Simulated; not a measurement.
# Zn_Al-H (0) in a 96-atom cell of AlN (P6_3mc), part 2 of 2

One charge state (0) of a complex in AlN (P6_3mc), run in a cell of 96 host atoms with 1 Zn put on a site of the host and 1 H added.

Plane-wave PAW DFT, r2SCAN; relaxation and single points of a defect supercell.

So far. Step 2 (Geometry, r2SCAN): Neighbours of the added atoms: H97: N82 1.01, Zn77 1.78, Al73 2.21 Å.

### 3. Single point

Level of this step: plane-wave PAW DFT, r2SCAN; single point of a neutral defect supercell on the structure relaxed with r2SCAN.

This run also reports how far each state near the gap is spread.

q0.point/input.yaml reads:

```yaml
crystal:
  checkpoint: "../q0.relax_smeared.run"
  host: checkpoint
basis:
  ecutwfc: 500
  xc_grid: 2
hamiltonian:
  xc: r2scan
kpoints:
  mp_grid: { grid: [1, 1, 1] }
scf:
  occupations: { method: fermi_dirac, width: 0.01 }
  max_iter: 80
output:
  forces: true
  eigenvalues: true
  charged_corrections:
    epsilon: [4.5, 4.5, 4.73]
    static_epsilon: [8.21, 8.21, 9.77]
    defect_position: [0.666667, 0.666667, 0.498591]
  eigenstates: { localisation: true }
  populations: true
  band_densities: [{ bands: [v1, v1] }, { bands: [c1, c1] }]
  write_density: true
  write_potential: true
  volumetric_format: npy
checkpoint:
  read: "../q0.relax_smeared.run"
  write: "../q0.point.run"
  compress: false
  write_wavefunctions: false
  write_every: 100000
```

The run is started by

```sh
$ dft run input.yaml --threads 4 --pin off --max-ram 8478MiB --backend cpu --events-out ev --progress --plain --runs-dir out
```

Numbers of over 12 decimals in the logs are rounded to 6 here.

The log of the run:

```text
[...]
crystal.checkpoint: the structure is that of <dir>, a `relax` run, at its step 20: its result, under r2scan at a charge of 0 e; 97 atoms read, 0 with a starting moment; crystal.structure_sha256 for this input is
[...]
Crystal: 97 atoms, lattice volume = 998.726 Å³
Basis set: ecut = 500 eV, 25387 PW (Γ), exchange–correlation on 160×160×150 points (8 copies of the dense FFT grid, shifted against one another)
Bands: 294, of which v1, the nominal top of the filled ones, is band 197 counted from 1 (196 counted from 0)
Symmetry: 1 space group operations
[...]
k-points: 1
[...]
SCF iter   1: F=—  HF=-47364.329067 eV  |F-HF|=—  |Δ(HF+E_count)|=         —  Δρ=9.25e-7  dr2=5.63e-9  dr2_τ=2.22e-10  ethr=4.52e-12  ⟨swp⟩=4.0  Hψ=687  notcnv=0
[...]
SCF iter   2: F=-47364.329067 eV  HF=-47364.329067 eV  |F-HF|=2.47e-10  |Δ(HF+E_count)|=  7.64e-10  Δρ=5.20e-7  dr2=1.94e-9  dr2_τ=6.83e-11  ethr=1.43e-12  ⟨swp⟩=7.0  Hψ=1329  notcnv=0
SCF 1 converged in 2 iterations: F = -47364.329067 eV  dr2 = 1.94e-9
[...]
SCF converged after 2 iterations
Free energy (F): -47364.329067 eV
[...]
Internal energy: -47364.329067 eV  (E = F + TS)
E sigma→0 (E₀):  -47364.329067 eV
Fermi energy:    9.461244 eV
[...]
--- Forces (eV/Å), atoms counted from 1 ---
  atom   1  Al     0.00003182    -0.00001860     0.00026002
  atom   2  Al    -0.00001251    -0.00013305     0.00027639
  [... 71 atoms left out ...]
  atom  74  Al     0.00011949     0.00005144    -0.00006648
  atom  75  Al     0.00019545    -0.00022411     0.00024274
  [... 1 atom left out ...]
  atom  77  Zn     0.00086563     0.00113024     0.00102489
  [... 2 atoms left out ...]
  atom  80  N     -0.00006990     0.00021307     0.00053002
  [... 1 atom left out ...]
  atom  82  N     -0.00025423    -0.00092489    -0.00000562
  atom  83  N     -0.00002086    -0.00025886     0.00033850
  atom  84  N     -0.00014465     0.00004743     0.00048002
  atom  85  Al     0.00014046     0.00000709     0.00039866
  [... 6 atoms left out ...]
  atom  92  N      0.00005849     0.00021068     0.00020439
  [... 4 atoms left out ...]
  atom  97  H     -0.00014438    -0.00070449     0.00018362
  max |Σ_I F_I| component: 3.64e-2 eV/Å
--- Band table (eV) ---
[...]
--- Löwdin populations: 97 sites ---
  site symbol       q [e]
     0     Al      1.8440
     1     Al      1.8435
  [... 71 atoms left out ...]
    73     Al      1.8626
    74     Al      1.8596
  [... 1 atom left out ...]
    76     Zn     10.5036
  [... 2 atoms left out ...]
    79      N      6.0822
  [... 1 atom left out ...]
    81      N      5.9625
    82      N      6.1853
    83      N      6.1903
    84     Al      1.8601
  [... 6 atoms left out ...]
    91      N      6.1859
  [... 4 atoms left out ...]
    96      H      0.7940
  spilling = 0.008828 (of n_electrons = 394.000000)
--- Band densities, each state counted as filled ---
  window                                       electrons  max residual (eV)  cut levels
  bands: [v1, v1]                               2.000000             1.9e-9           0
  bands: [c1, c1]                               2.000000             2.9e-5           0
```

Elapsed: 11 s, on 4 threads of Intel Xeon Platinum 8259CL at 2.50GHz (Skylake/Cascade Lake), shared host; peak memory 1.6 GiB; 38 s of CPU time.

From eigenstates.tsv, first k-point; energies on the run's zero. The participation number counts the atoms that a state is spread over, of 97; bands count from 0.

| spin | band | energy (eV) | occupation | participation | largest share on | share |
| --- | --- | --- | --- | --- | --- | --- |
| both | 191 | 6.454 | 2.00 | 38.6 | N55 | 0.06 |
| both | 192 | 6.640 | 2.00 | 41.7 | N84 | 0.06 |
| both | 193 | 6.706 | 2.00 | 42.4 | N92 | 0.09 |
| both | 194 | 6.795 | 2.00 | 48.7 | N92 | 0.05 |
| both | 195 | 6.948 | 2.00 | 13.6 | N84 | 0.17 |
| both | 196 | 7.111 | 2.00 | 24.0 | N92 | 0.13 |
| both | 197 | 11.812 | 0.00 | 91.5 | Zn77 | 0.02 |
| both | 198 | 12.465 | 0.00 | 27.4 | Zn77 | 0.14 |
| both | 199 | 12.708 | 0.00 | 86.9 | Al29 | 0.02 |
| both | 200 | 12.772 | 0.00 | 73.1 | Al30 | 0.03 |
| both | 201 | 12.888 | 0.00 | 74.5 | Zn77 | 0.04 |

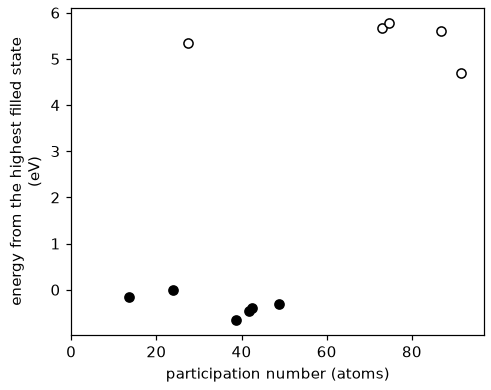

States next to the filling edge at the first k-point: energy against spread. Filled marks are occupied, open marks empty.

Under r2SCAN at the zone centre alone, the highest filled state is spread over 24 of 97 atoms, and the lowest empty one, 4.70 eV above it, is spread over 91 of 97 atoms.

Valence electrons by atom (Löwdin), nearest atoms first, with the excess over far atoms of the same element, which can also hold differences between inequivalent host sites (the log counts sites from 0):

| atom | distance from the centre (Å) | electrons | excess |
| --- | --- | --- | --- |
| Zn77 | 0.56 | 10.504 | - |
| H97 | 1.22 | 0.794 | - |
| N83 | 2.00 | 6.185 | 0.102 |
| N84 | 2.05 | 6.190 | 0.107 |
| N92 | 2.09 | 6.186 | 0.103 |
| N82 | 2.15 | 5.963 | -0.121 |
| Al74 | 3.07 | 1.863 | 0.016 |
| N80 | 3.07 | 6.082 | -0.001 |

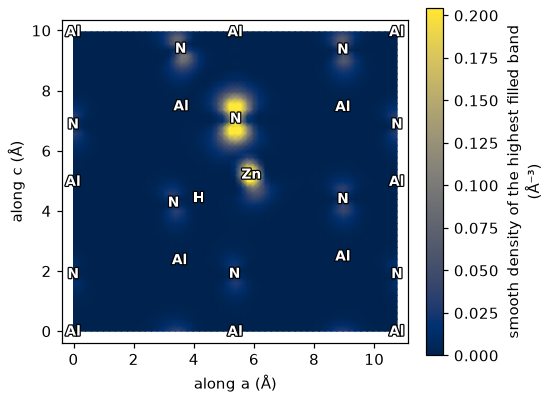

Smooth density of the highest filled band in the ac plane at fractional y = 0.667, through the centre, with atoms of Al and N and Zn and H within 0.45 Å of it.

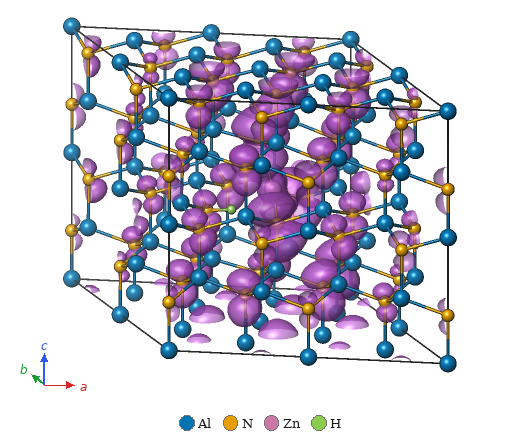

Surface of smooth density of the highest filled band = 0.0061 Å⁻³, which holds about 70 % of the integral of its size.

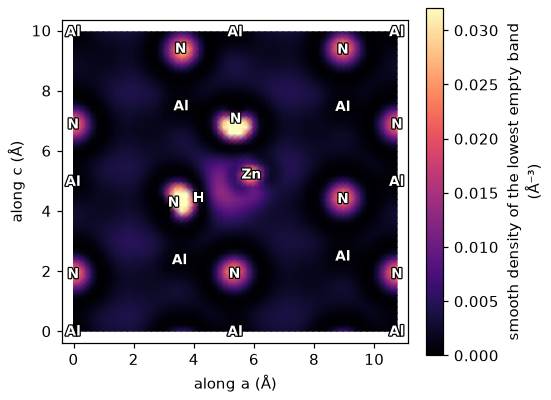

Smooth density of the lowest empty band in the ac plane at fractional y = 0.667, through the centre, with atoms of Al and N and Zn and H within 0.45 Å of it.

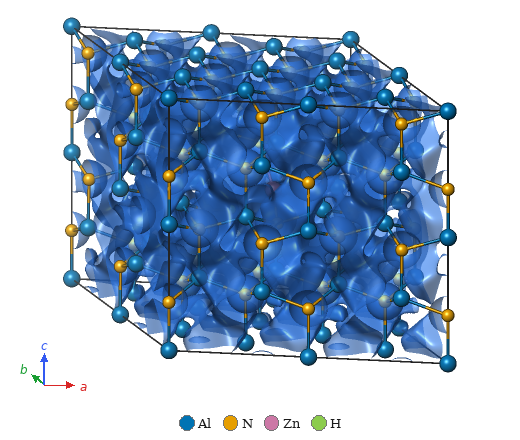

Surface of smooth density of the lowest empty band = 0.0019 Å⁻³, which holds about 70 % of the integral of its size.

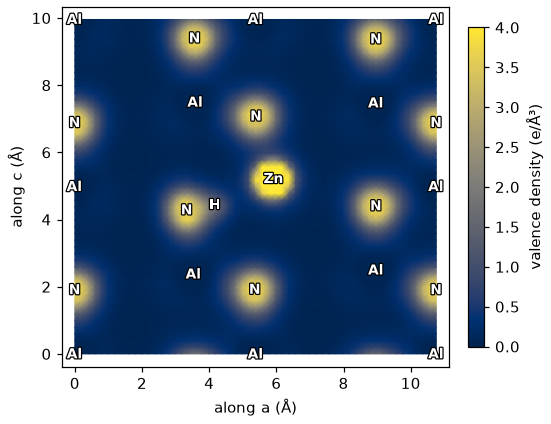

Valence density in the ac plane at fractional y = 0.667, through the centre, with atoms of Al and N and Zn and H within 0.45 Å of it. It is the smooth field of the valence electrons, not physical close to the nuclei.

### 4. A twin run

The first relaxation is repeated from undisplaced atoms, with a change in its input.

q0.try0/input.yaml reads:

```yaml
crystal:
  lattice:
    - [4.66011046, 2.69051603, 0.0]
    - [-4.66011046, 2.69051603, 0.0]
    - [0.0, 0.0, 4.97845463]
  atoms:
    - { symbol: Al, position: [0.0, 0.33333333, 0.49718242] }
    - { symbol: Al, position: [0.33333333, 0.0, 0.49718242] }
    - { symbol: Al, position: [0.66666667, 0.66666667, 0.49718242] }
    - { symbol: Al, position: [0.0, 0.66666667, 0.99718242] }
    - { symbol: Al, position: [0.33333333, 0.33333333, 0.99718242] }
    - { symbol: Al, position: [0.66666667, 0.0, 0.99718242] }
    - { symbol: "N", position: [0.0, 0.66666667, 0.37881758] }
    - { symbol: "N", position: [0.33333333, 0.33333333, 0.37881758] }
    - { symbol: "N", position: [0.66666667, 0.0, 0.37881758] }
    - { symbol: "N", position: [0.0, 0.33333333, 0.87881758] }
    - { symbol: "N", position: [0.33333333, 0.0, 0.87881758] }
    - { symbol: "N", position: [0.66666667, 0.66666667, 0.87881758] }
  supercell: [2, 2, 2]
  defects:
    - { substitution: { at: 76, symbol: Zn } }
    - { interstitial: { symbol: H, position: [0.590757, 0.666667, 0.471628] } }
basis:
  ecutwfc: 500
  xc_grid: 2
hamiltonian:
  xc: r2scan
kpoints:
  mp_grid: { grid: [1, 1, 1] }
scf:
  occupations: { method: fermi_dirac, width: 0.01 }
  max_iter: 80
output:
  forces: true
  charged_corrections:
    epsilon: [4.5, 4.5, 4.73]
    static_epsilon: [8.21, 8.21, 9.77]
    defect_position: [0.666667, 0.666667, 0.498591]
relax:
  f_tol: 0.01
  max_steps: 40
  escape_saddle: false
```

The log of the run:

```text
[...]
Warning: the atoms were moved onto the symmetric positions of the space group found under crystal.symmetry.tolerance 1.0e-5 (fractional; [...]
[...]
Crystal: 97 atoms, lattice volume = 998.726 Å³
Basis set: ecut = 500 eV, 25387 PW (Γ), exchange–correlation on 160×160×150 points (8 copies of the dense FFT grid, shifted against one another)
Bands: 294, of which v1, the nominal top of the filled ones, is band 197 counted from 1 (196 counted from 0)
Symmetry: 2 space group operations
[...]
k-points: 1
[...]
SCF iter   1: F=—  HF=-47349.784745 eV  |F-HF|=—  |Δ(HF+E_count)|=         —  Δρ=1.11e-2  dr2=9.81e-1  dr2_τ=7.71e0  ethr=1.77e-3  ⟨swp⟩=6.0  Hψ=1353  notcnv=0  defer=43
[...]
SCF iter   3: F=—  HF=-47353.083480 eV  |F-HF|=—  |Δ(HF+E_count)|=   2.98e-2  Δρ=3.45e-3  dr2=5.96e-2  dr2_τ=3.67e-3  ethr=6.47e-5  ⟨swp⟩=3.0  Hψ=470  notcnv=0  defer=22
automatic band count: iteration 3 solves 228 bands in place of 294: the levels show a gap, and the empty bands left out lie too high to hold charge; the band table lists the bands solved (type scf.n_extra_bands for more)
SCF iter   4: F=—  HF=-47353.062509 eV  |F-HF|=—  |Δ(HF+E_count)|=   2.10e-2  Δρ=7.03e-4  dr2=2.93e-3  dr2_τ=5.08e-4  ethr=1.51e-5  ⟨swp⟩=3.0  Hψ=627  notcnv=0  defer=22
[...]
SCF iter   8: F=-47353.062583 eV  HF=-47353.062583 eV  |F-HF|=1.30e-8  |Δ(HF+E_count)|=   1.56e-7  Δρ=6.48e-6  dr2=3.30e-7  dr2_τ=3.70e-8  ethr=6.35e-10  ⟨swp⟩=4.0  Hψ=680  notcnv=0
SCF 1 converged in 8 iterations: F = -47353.062583 eV  dr2 = 3.30e-7
[...]
relax step   1: F+E_penalty+E_count = -47353.06258258 eV  Δ(F+E_penalty+E_count) = +0.000e0 eV  max|allowed force component| = 4.001e1 eV/Å  Δτ_max = 0.0000 Å  (8 SCF iters, dr2 threshold 2.50e-6 eV, accepted)
[...]
relax step   2: F+E_penalty+E_count = -47360.33213700 eV  Δ(F+E_penalty+E_count) = -7.270e0 eV  max|allowed force component| = 1.552e1 eV/Å  Δτ_max = 0.1469 Å  (6 SCF iters, dr2 threshold 1.00e-4 eV, accepted)
[...]
relax step   5: F+E_penalty+E_count = -47364.29878097 eV  Δ(F+E_penalty+E_count) = -1.935e-1 eV  max|allowed force component| = 2.544e-1 eV/Å  Δτ_max = 0.1939 Å  (6 SCF iters, dr2 threshold 1.00e-4 eV, accepted)
[...]
relax step  10: F+E_penalty+E_count = -47364.32679923 eV  Δ(F+E_penalty+E_count) = -1.109e-3 eV  max|allowed force component| = 3.012e-2 eV/Å  Δτ_max = 0.0478 Å  (5 SCF iters, dr2 threshold 1.30e-5 eV, accepted)
[...]
relax step  11: F+E_penalty+E_count = -47364.32691698 eV  Δ(F+E_penalty+E_count) = -1.177e-4 eV  max|allowed force component| = 4.258e-3 eV/Å  Δτ_max = 0.0031 Å  (5 SCF iters, accepted)
NSCF: frozen V_eff on 1 k-points
[...]
SCF 12 converged in 2 iterations: F = -47364.326917 eV  dr2 = 1.05e-8
[...]
SCF converged after 2 iterations
Free energy (F): -47364.326917 eV
[...]
Internal energy: -47364.326917 eV  (E = F + TS)
E sigma→0 (E₀):  -47364.326917 eV
Fermi energy:    9.458992 eV
[...]
--- Forces (eV/Å), atoms counted from 1 ---
  atom   1  Al     0.00050425    -0.00046953     0.00016108
  atom   2  Al    -0.00036447    -0.00159207     0.00019860
  [... 70 atoms left out ...]
  atom  73  Al     0.00075860     0.00043798    -0.00317010
  [... 1 atom left out ...]
  atom  75  Al     0.00122536    -0.00324608    -0.00034942
  [... 1 atom left out ...]
  atom  77  Zn     0.00026942     0.00015555    -0.00131699
  [... 4 atoms left out ...]
  atom  82  N      0.00344443     0.00198864     0.00041802
  atom  83  N     -0.00048498     0.00037420     0.00236874
  atom  84  N      0.00008158    -0.00060710     0.00236874
  atom  85  Al    -0.00097309    -0.00056181    -0.00000884
  [... 1 atom left out ...]
  atom  87  Al    -0.00012969    -0.00007919     0.00090200
  [... 4 atoms left out ...]
  atom  92  N      0.00085410     0.00049312     0.00051802
  [... 4 atoms left out ...]
  atom  97  H     -0.00276893    -0.00159864    -0.00086173
  max |Σ_I F_I| component: 3.50e-2 eV/Å
--- Band table (eV) ---
[...]
--- Relaxed structure (11 steps of the walk, 11 accepted, 0 SCFs on fresh bases) ---
  F+E_penalty+E_count = -47364.32691698 eV   max|allowed force component| = 4.258e-3 eV/Å
  atoms:
    - { symbol: Al, position: [-0.000463, 0.166579, 0.248952] }
    - { symbol: Al, position: [0.166781, 0.000471, 0.248195] }
    [... 70 atoms left out ...]
    - { symbol: Al, position: [0.494935, 0.666667, 0.236982] }
    [... 1 atom left out ...]
    - { symbol: Al, position: [0.833368, 0.833688, 0.248493] }
    [... 1 atom left out ...]
    - { symbol: Zn, position: [0.716633, 0.666667, 0.522317] }
    [... 4 atoms left out ...]
    - { symbol: N, position: [0.476293, 0.666667, 0.427691] }
    - { symbol: N, position: [0.668266, 0.488312, 0.435732] }
    - { symbol: N, position: [0.846621, 0.845021, 0.435732] }
    - { symbol: Al, position: [0.500153, 0.666667, 0.750558] }
    [... 1 atom left out ...]
    - { symbol: Al, position: [0.835355, 0.835847, 0.754189] }
    [... 4 atoms left out ...]
    - { symbol: N, position: [0.668184, 0.666667, 0.708391] }
    [... 4 atoms left out ...]
    - { symbol: H, position: [0.568683, 0.666667, 0.445194] }
```

Elapsed: 1.9 min, on 4 threads; peak memory 1.7 GiB; 7 min of CPU time.

The change under test: symmetric start. Keys that steer the run, such as step limits, occupations and the start, can differ too, as the input shows.

Step by step:

| step | energy less that of the first step (eV) | largest force component (eV/Å) |
| --- | --- | --- |
| 1 | 0.0000 | 40.0088 |
| 2 | -7.2696 | 15.5199 |
| 3 | -9.8264 | 6.7208 |
| 4 | -11.0427 | 1.9049 |
| 5 | -11.2362 | 0.2544 |
| 6 | -11.2514 | 0.4030 |
| 7 | -11.2603 | 0.0342 |
| 8 | -11.2611 | 0.0349 |
| 9 | -11.2631 | 0.1138 |
| 10 | -11.2642 | 0.0301 |
| 11 | -11.2643 | 0.0043 |

The run keeps the 2 symmetry operations that it works with, so distortions that break them were not tested.

The atoms that moved most (Å):

| atom | dx | dy | dz | length |
| --- | --- | --- | --- | --- |
| Zn77 | 0.466 | 0.269 | 0.236 | 0.587 |
| H97 | -0.206 | -0.119 | -0.263 | 0.355 |
| N82 | -0.221 | -0.128 | -0.117 | 0.281 |
| N92 | 0.014 | 0.008 | 0.189 | 0.190 |
| N84 | 0.015 | 0.134 | -0.037 | 0.140 |
| N83 | 0.124 | -0.054 | -0.037 | 0.140 |
| Al73 | -0.047 | -0.027 | -0.116 | 0.128 |
| Al76 | -0.067 | 0.013 | 0.009 | 0.069 |

With the change (symmetric start) the relaxation ends 0.002 eV above the first, level with it.

From the caveats of place-levels on the r2SCAN run of this state at the zone centre alone, each cut to its opening words:

- charge 0: its only k-point is the zone centre, where a defect's energies can be off by tenths of an eV or more
- charge 0: its displacements don't fall off away from the defect: farther atoms stand 0.011 Å off the host's places

The relaxation ends 116 meV an atom lower, with a largest force component of 0.0043 eV/Å.

### 5. Results

```yaml
charge: 0
total_moment: none, the run has no spin polarisation
energy_gained_in_the_first_finished_relaxation_of_this_state_as_set_up: 14.06 eV, from the start as set up
largest_displacement_from_the_places_given_at_the_start: 0.56 Å
atoms_nearest_to_the_centre: Zn 0.56, H 1.22, N 2.00, N 2.05, N 2.09, N 2.15 Å
highest_filled_state_at_the_first_k_point: spread over 24 of 97 atoms
lowest_empty_state_at_the_first_k_point: 4.70 eV above it, spread over 91 of 97 atoms
```

**Reading.** At charge 0 the cell relaxes by 14.06 eV from its start (a figure that depends in part on that start) in its first finished relaxation; after the last one (r2SCAN) atoms stand up to 0.56 Å from the places given at the start; at the first k-point the highest filled state is spread over 24 of 97 atoms and the lowest empty one lies 4.70 eV above it. place-levels (r2SCAN) holds charge 0 at 0 μB. The energy fell by 14.057 eV from the randomly displaced start; against the sites as typed, Zn77 ends farthest off, by 0.56 Å. With the change (symmetric start) the relaxation ends 0.002 eV above the first, level with it. What this leaves open: sampling at the zone centre alone can move energies of charged and open-shell states by tenths of an eV or more in cells of this size; r2SCAN makes the gap too small and tends to spread out bound carriers.

[Logs are printed without paths, hosts, clocks, repeated set-up lines and the standing remarks that a program may print on its own settings, such as how far it seeks lower states.]

[Hosts, paths, dates, database ids (printed as entryN), source tags and the programs' standing remarks are cut or masked in the printed files.]

[A defect's name tells the site on which it was built; relaxed atoms can leave that site.]

[For some hosts the program warned that the k-mesh of the response run may be too coarse for force constants and the static dielectric constant; such warnings are not shown here.]
